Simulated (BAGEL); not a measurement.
**CHCl2F (SMILES FC(Cl)Cl) at HF/6-31G(d) (density fitting with qzvpp-jkfit, spherical functions)**

Aim: the energy change on altering one bond length of CHCl2F at HF/6-31G* (density fitting with qzvpp-jkfit, spherical functions), from 2 runs. 

Program for the calculation: BAGEL 1.2.2.

21 further runs of the same task are left out: 21 set aside as unsound or not needed.

**The experiment to reproduce.**

NIST CCCBDB quotes, for the gas: dipole moment 1.29 D.

How close the calculation comes is told below.

## (1) The structure to begin with

CHCl2F has 5 atoms, charge 0, and is taken as a singlet. SMILES: `FC(Cl)Cl`. The coordinates come from a PBE0-D4/def2-TZVP relaxation.

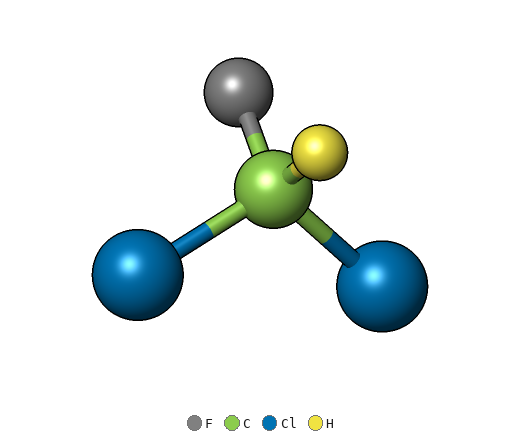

The structure, seen from a chosen angle (fluorine grey, carbon green, chlorine blue, hydrogen yellow).

## (2) A single-point energy at HF/6-31G(d) (density fitting with qzvpp-jkfit, spherical functions)

input.json

```json
{ "bagel": [

{
  "title": "molecule",
  "basis": "6-31gs.json",
  "df_basis": "qzvpp-jkfit",
  "angstrom": "true",
  "geometry": [
    { "atom": "F", "xyz": [   -0.590600,    0.132500,    1.230400 ] },
    { "atom": "C", "xyz": [    0.006400,    0.099400,    0.030700 ] },
    { "atom": "Cl", "xyz": [    1.459900,   -0.886800,    0.126900 ] },
    { "atom": "Cl", "xyz": [   -1.120400,   -0.525200,   -1.167100 ] },
    { "atom": "H", "xyz": [    0.294600,    1.106400,   -0.262500 ] }
  ]
},
{
  "title": "hf"
},
{
  "title": "print",
  "file": "orbitals.molden",
  "orbitals": "true"
}

]}
```

The basis set 6-31G* is read from a file made from the Basis Set Exchange's data (not shown).

On the command line:

```console
BAGEL_NUM_THREADS=1 BAGEL input.json > input.out
```

Standard output:

```text
* using 1 threads per process

  ===============================================================
  ===============================================================

  *** Geometry ***

  { "atom" : "F", "xyz" : [     -1.116072,      0.250389,      2.325119 ] },
  { "atom" : "C", "xyz" : [      0.012094,      0.187839,      0.058015 ] },
  { "atom" : "Cl", "xyz" : [      2.758811,     -1.675809,      0.239806 ] },
  { "atom" : "Cl", "xyz" : [     -2.117249,     -0.992484,     -2.205499 ] },
  { "atom" : "H", "xyz" : [      0.556713,      2.090793,     -0.496053 ] },

  Number of auxiliary basis functions:      426

  Since a DF basis is specified, we compute 2- and 3-index integrals:
    o Being stored without compression. Storage requirement is 0.015 GB

  Number of basis functions:       66
  Number of electrons      :       50

    * METHOD: MOLECULE                             0.17

  *** RHF ***

  === Nuclear Repulsion ===
   211.9542605243

      * DIIS with orbital gradients will be used.

  === RHF iteration (6-31gs.json) ===
      0      -1056.68280758          0.02004163           0.04
      1      -1056.76954699          0.01383060           0.04
      2      -1056.82227189          0.00142875           0.04
      3      -1056.82385300          0.00027436           0.04
      4      -1056.82392615          0.00009135           0.04
      5      -1056.82393610          0.00002161           0.04
      6      -1056.82393655          0.00000621           0.04
      7      -1056.82393659          0.00000265           0.04
      8      -1056.82393660          0.00000085           0.04
      9      -1056.82393660          0.00000033           0.04
     10      -1056.82393660          0.00000011           0.04
     11      -1056.82393660          0.00000003           0.04
     12      -1056.82393660          0.00000001           0.04
    * SCF iteration converged.

    * Permanent dipole moment:
           (   -0.190542,    -0.526089,     0.232943) a.u.

    * METHOD: HF                                   0.65

    * METHOD: PRINT                                0.01

  ===============================================================
```

It took 0.97 s on 1 thread of Arm Neoverse V1, shared host.

## (3) The distorted shape

hf.json

```json
{ "bagel" : [

{
  "title" : "molecule",
  "basis" : "6-31gs.json",
  "df_basis" : "qzvpp-jkfit",
  "angstrom" : true,
  "geometry" : [
    { "atom" : "F", "xyz" : [   -0.889116,    0.149051,    1.830283 ] },
    { "atom" : "C", "xyz" : [    0.006400,    0.099400,    0.030700 ] },
    { "atom" : "Cl", "xyz" : [    1.459900,   -0.886800,    0.126900 ] },
    { "atom" : "Cl", "xyz" : [   -1.120400,   -0.525200,   -1.167100 ] },
    { "atom" : "H", "xyz" : [    0.294600,    1.106400,   -0.262500 ] }
  ]
},
{ "title" : "hf" },
{ "title" : "print", "file" : "orbitals.molden", "orbitals" : true }

]}
```

The basis set 6-31G* is read from a file made from the Basis Set Exchange's data (not shown).

On the command line:

```console
BAGEL_NUM_THREADS=1 BAGEL hf.json > hf.out
```

Standard output:

```text
* using 1 threads per process

  ===============================================================
  ===============================================================

  *** Geometry ***

  { "atom" : "F", "xyz" : [     -1.680186,      0.281666,      3.458734 ] },
  { "atom" : "C", "xyz" : [      0.012094,      0.187839,      0.058015 ] },
  { "atom" : "Cl", "xyz" : [      2.758811,     -1.675809,      0.239806 ] },
  { "atom" : "Cl", "xyz" : [     -2.117249,     -0.992484,     -2.205499 ] },
  { "atom" : "H", "xyz" : [      0.556713,      2.090793,     -0.496053 ] },

  Number of auxiliary basis functions:      426

  Since a DF basis is specified, we compute 2- and 3-index integrals:
    o Being stored without compression. Storage requirement is 0.015 GB

  Number of basis functions:       66
  Number of electrons      :       50

    * METHOD: MOLECULE                             0.17

  *** RHF ***

  === Nuclear Repulsion ===
   193.1490955546

      * DIIS with orbital gradients will be used.

  === RHF iteration (6-31gs.json) ===
      0      -1056.39776538          0.02474968           0.05
      1      -1056.38154231          0.02926088           0.04
      2      -1056.68387169          0.00223613           0.05
      3      -1056.68873633          0.00074314           0.04
      4      -1056.68946135          0.00026935           0.04
      5      -1056.68953845          0.00011654           0.04
      6      -1056.68955243          0.00003258           0.04
      7      -1056.68955372          0.00000718           0.04
      8      -1056.68955379          0.00000352           0.04
      9      -1056.68955381          0.00000204           0.04
     10      -1056.68955381          0.00000100           0.04
     11      -1056.68955381          0.00000049           0.04
     12      -1056.68955381          0.00000027           0.04
     13      -1056.68955381          0.00000011           0.04
     14      -1056.68955381          0.00000003           0.04
     15      -1056.68955381          0.00000001           0.04
     16      -1056.68955381          0.00000001           0.04
    * SCF iteration converged.

    * Permanent dipole moment:
           (   -0.732368,    -0.284217,     1.380956) a.u.

    * METHOD: HF                                   0.85

    * METHOD: PRINT                                0.01

  ===============================================================
```

Wall time 1.2 s (1 thread of Arm Neoverse V1, shared host).

## (4) Outcome

At HF/6-31G* (density fitting with qzvpp-jkfit, spherical functions):

```
                                                         quantity           value
                                        first shape: total energy  -1056.82394 Eh
                                       first shape: dipole moment          1.54 D
                                         first shape: HOMO energy       -12.56 eV
                                         first shape: LUMO energy         3.93 eV
                                       first shape: HOMO–LUMO gap        16.50 eV
                                    distorted shape: total energy  -1056.68955 Eh
                                   distorted shape: dipole moment          4.04 D
                                     distorted shape: HOMO energy       -12.82 eV
                                     distorted shape: LUMO energy         0.63 eV
                                   distorted shape: HOMO–LUMO gap        13.46 eV
energy change with the F1–C2 bond stretched from 1.340 to 2.011 Å        3.657 eV
```

With the F1–C2 bond stretched from 1.340 to 2.011 Å the energy rises by 3.66 eV (353 kJ/mol). The first shape isn't relaxed at this level, so the change isn't measured from a minimum. Experiment gives 1.29 D for the dipole moment (NIST CCCBDB), so the computed value is 0.25 D (19 %) too high.
